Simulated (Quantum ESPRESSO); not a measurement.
## ZrO2 (Cubic zirconia): the LO frequency by hand

How high does the longitudinal optical mode of ZrO2 (Cubic zirconia) lie, given the transverse one, the Born charge and ε∞?

Method: DFT LDA, scalar-relativistic, plane waves, PseudoDojo norm-conserving pseudopotentials, in Quantum ESPRESSO 8.0 development, patched.

The database entry behind the starting cell differs from later determinations by our own check (about 0.5 % short), so it need not match the best structure at ambient conditions.

## 1. The relaxed structure

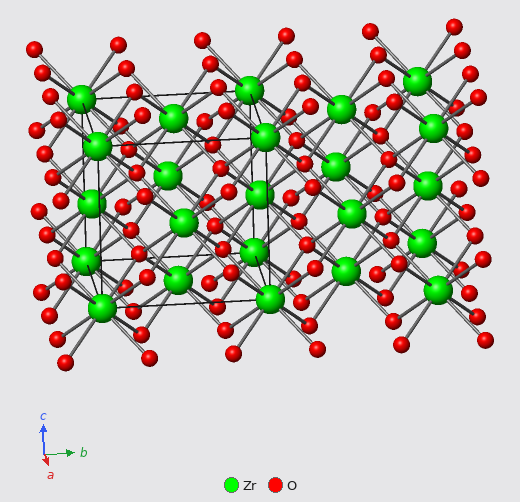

The cell as given, slightly off an axis (zirconium green, oxygen red). 1×2×1 cells are drawn. This picture shows the conventional cell, with its axes. Some periodic images of atoms are drawn too.

As a file:

```
Zr O
1.0
    -2.51215    0.00000    2.51215
     0.00000    2.51215    2.51215
    -2.51215    2.51215    0.00000
Zr O
1 2
Direct
  0.00000 0.00000 0.00000
  0.75000 0.75000 0.75000
  0.25000 0.25000 0.25000
```

This is the cell after its relaxation at this level of theory, not the database cell from which that began.

## 2. What the response run gave

A linear-response run on the relaxed cell, with the response to an electric field; only its zone-centre results are used. Cutoff 84 Ry, k mesh 8×8×8.

Log:

```text
[banners, grids, parts of the stress and lines that vanish by symmetry left out]
Program PHONON v.8.0dev
     Dynamical matrices for q-points given in input
     (   1q-points):
[...]
Exchange-correlation= PW
                           (   1   4   0   0   0   0   0)
[...]
kinetic-energy cut-off    =      84.0000  Ry
     charge density cut-off    =     336.0000  Ry
     convergence threshold     =      1.0E-18
[...]
Exchange-correlation= PW
                           (   1   4   0   0   0   0   0)
[...]
q = (   0.0000000   0.0000000   0.0000000 )
     49 Sym.Ops. (with q -> -q+G )
     G cutoff =  383.6180  (  22219 G-vectors)     FFT grid: ( 40, 40, 40)
     number of k points=    29
[...]
Mode symmetry, O_h (m-3m)  point group:
[...]
Dielectric constant
[...]
End of electric fields calculation
          Dielectric constant in cartesian axis
          (       5.770847871       0.000000000       0.000000000 )
          (       0.000000000       5.770847871      -0.000000000 )
          (       0.000000000      -0.000000000       5.770847871 )
          Effective charges (d Force / dE) in cartesian axis without acoustic sum rule applied (asr)
           atom    1  Zr    Mean Z*:        5.74220
      Ex  (        5.74220       -0.00000        0.00000 )
      Ey  (       -0.00000        5.74220       -0.00000 )
      Ez  (        0.00000       -0.00000        5.74220 )
           atom    2  O     Mean Z*:       -2.87118
      Ex  (       -2.87118        0.00000       -0.00000 )
      Ey  (        0.00000       -2.87118        0.00000 )
      Ez  (        0.00000        0.00000       -2.87118 )
           atom    3  O     Mean Z*:       -2.87118
      Ex  (       -2.87118       -0.00000       -0.00000 )
      Ey  (       -0.00000       -2.87118        0.00000 )
      Ez  (       -0.00000        0.00000       -2.87118 )
          Effective charges Sum: Mean:       -0.00016
[...]
Effective charges (d Force / dE) in cartesian axis with asr applied:
           atom    1  Zr    Mean Z*:        5.74225
[...]
atom    2  O     Mean Z*:       -2.87113
[...]
atom    3  O     Mean Z*:       -2.87113
[...]
Dielectric constant from finite-differences
          (       5.770791810      -0.000000000       0.000000000 )
          (       0.000000000       5.770791810      -0.000000000 )
          (       0.000000000      -0.000000000       5.770791810 )
[...]
(       0.000000000      -0.000000000       0.000000000 )
          (       0.000000000       0.000000000      -0.000000000 )
[...]
(       0.000000000       0.000000000      -0.000000000 )
          (       0.746263011      -0.000000000       0.000000000 )
          (       0.000000000       0.746263011       0.000000000 )
          (       0.746263011      -0.000000000      -0.000000000 )
          (       0.000000000      -0.000000000       0.000000000 )
[...]
Representation #   1 modes #   1   2   3
[...]
End of self-consistent calculation
     Convergence has been achieved
     Representation #   2 modes #   4   5   6
[...]
End of self-consistent calculation
     Convergence has been achieved
     Representation #   3 modes #   7   8   9
[...]
End of self-consistent calculation
     Convergence has been achieved
[...]
Dielectric constant in cartesian axis
          (       5.770847871       0.000000000       0.000000000 )
          (       0.000000000       5.770847871      -0.000000000 )
          (       0.000000000      -0.000000000       5.770847871 )
          Effective charges (d Force / dE) in cartesian axis without acoustic sum rule applied (asr)
           atom    1  Zr    Mean Z*:        5.74220
      Ex  (        5.74220       -0.00000        0.00000 )
      Ey  (       -0.00000        5.74220       -0.00000 )
      Ez  (        0.00000       -0.00000        5.74220 )
           atom    2  O     Mean Z*:       -2.87118
      Ex  (       -2.87118        0.00000       -0.00000 )
      Ey  (        0.00000       -2.87118        0.00000 )
      Ez  (        0.00000        0.00000       -2.87118 )
           atom    3  O     Mean Z*:       -2.87118
      Ex  (       -2.87118       -0.00000       -0.00000 )
      Ey  (       -0.00000       -2.87118        0.00000 )
      Ez  (       -0.00000        0.00000       -2.87118 )
          Effective charges Sum: Mean:       -0.00016
[...]
Effective charges (d Force / dE) in cartesian axis with asr applied:
           atom    1  Zr    Mean Z*:        5.74225
[...]
atom    2  O     Mean Z*:       -2.87113
[...]
atom    3  O     Mean Z*:       -2.87113
[...]
q = (    0.000000000   0.000000000   0.000000000 )
[...]
freq (    1) =       0.038764 [THz] =       1.293019 [cm-1]
     freq (    2) =       0.038764 [THz] =       1.293019 [cm-1]
     freq (    3) =       0.038764 [THz] =       1.293019 [cm-1]
     freq (    4) =       7.944394 [THz] =     264.996476 [cm-1]
     freq (    5) =       7.944394 [THz] =     264.996476 [cm-1]
     freq (    6) =       7.944394 [THz] =     264.996476 [cm-1]
     freq (    7) =      17.472375 [THz] =     582.815705 [cm-1]
     freq (    8) =      17.472375 [THz] =     582.815705 [cm-1]
     freq (    9) =      17.472375 [THz] =     582.815705 [cm-1]
[...]
Mode symmetry, O_h (m-3m)  point group:
     freq (   1-   3) =          1.3  [cm-1]   --> T_1u G_15  G_4- I
     freq (   4-   6) =        265.0  [cm-1]   --> T_1u G_15  G_4- I
     freq (   7-   9) =        582.8  [cm-1]   --> T_2g G_25' G_5+ R

   JOB DONE.
```

```
                       quantity   value
             cell volume Ω (Å³)  31.708
                 mass of Zr (u)  91.224
                  mass of O (u)  15.999
     Born charge of Zr, raw (e)   5.742
      Born charge of O, raw (e)  -2.871
                             ε∞   5.771
ω(TO) after the sum rule (cm⁻¹)   265.0
```

## 3. The calculation

The charges must sum to zero over the cell; taking off their mean, 0.000 e, leaves Z* = 5.742 e on Zr. In the polar mode Zr moves against the two O, so the reduced mass is μ = 91.22 × 32.00 / 123.22 = 23.689 u.

A longitudinal wave builds up a field that adds to the restoring force: ω(LO)² = ω(TO)² + 4π Z*² / (μ Ω ε∞), in Hartree atomic units. With μ = 43182 electron masses and Ω = 213.98 bohr³ the second term is 7.7709e-06 Ha², or 374319 cm⁻² (1 Ha = 219474.6 cm⁻¹).

So ω(LO) = √(70214 + 374319) = 666.7 cm⁻¹, and by the Lyddane-Sachs-Teller relation ε₀ = ε∞ (ω(LO)/ω(TO))² = 36.54.

## 4. Check against the program

The analysis program adds the same non-analytic term to the full matrix, here for q along (1 0 0).

Log:

```text
[banners, grids, parts of the stress and lines that vanish by symmetry left out]
[banner, memory and clock lines left out]
Program DYNMAT v.8.0dev

     Reading Dynamical Matrix from file g.dyn
     ...Force constants read
     ...epsilon and Z* read
     ...Raman cross sections read

     Polarizability (A^3 units)
     multiply by 0.386058 for Clausius-Mossotti correction (not under assume_isolated = 'mt')
        12.037970    0.000000    0.000000
         0.000000   12.037970   -0.000000
         0.000000   -0.000000   12.037970

     IR activities are in (D/A)^2/amu units
     Raman activities are in A^4/amu units
     multiply Raman by 0.022213 for Clausius-Mossotti correction (not under assume_isolated = 'mt')

# mode   [cm-1]    [THz]      IR          Raman   depol.fact
    1     -0.00   -0.0000    0.0000         0.0000    0.5357
    2     -0.00   -0.0000    0.0000         0.0000    0.6865
[...]
8    582.81   17.4722    0.0000        33.2394    0.7500
    9    666.73   19.9881   32.1136         0.0000    0.7386

[end of the log left out, with the tail of the file of modes that dynmat.x writes under the same name]
```

ε₀ comes from the program's run without a direction of q.

```
    quantity  by hand  program
ω(LO) (cm⁻¹)    666.7    666.7
          ε₀    36.54    36.53
```

## 5. Results

| Property | Result |
| --- | --- |
| TO mode | 265.0 cm⁻¹ |
| LO mode | 666.7 cm⁻¹ |
| static dielectric constant | 36.53 |

What this shows: The LO mode of ZrO2 (Cubic zirconia) lies at 667 cm⁻¹, 402 cm⁻¹ above the TO mode; the formula meets the program within 0.1 cm⁻¹, as it must for a cubic crystal with one polar mode. ω(LO)² − ω(TO)² goes with Z*²/ε∞: an error of 5 % in ε∞ would move the LO mode by 13.5 cm⁻¹, and semilocal functionals tend to overestimate ε∞. These are harmonic values at zero temperature, at the volume of this functional, for the structure held cubic; stability elsewhere in the zone is no part of this calculation.

Measured cost of this study's runs, whether or not they are used above (LDA, ZrO2, 3 atoms, k-mesh 8×8×8, cutoff 84 Ry), on shared hosts:

| program | run | hardware | runs | wall time |
| --- | --- | --- | --- | --- |
| Quantum ESPRESSO's pw.x | SCF | 4 MPI ranks of Intel Xeon at 2.70GHz | 1 | 9.9 s |
| Quantum ESPRESSO's ph.x | phonons by linear response | 4 MPI ranks of Intel Xeon at 2.70GHz | 1 | 7.3 min |
| Quantum ESPRESSO's dynmat.x | zone-centre modes, IR and Raman | 1 thread of Intel Xeon at 2.70GHz | 2 | 0.7 to 0.76 s each |

Each time is that of one step. Some steps read the files of earlier runs, which need not all be listed here.

[Host names and launcher messages were left out of these logs when they were recorded.]

[Logs are printed without paths, hosts, clocks, repeated set-up lines and the standing remarks that a program may print on its own settings, such as how far it seeks lower states.]

[Hosts, paths, dates, database ids (printed as entryN), source tags and the programs' standing remarks are cut or masked in the printed files.]
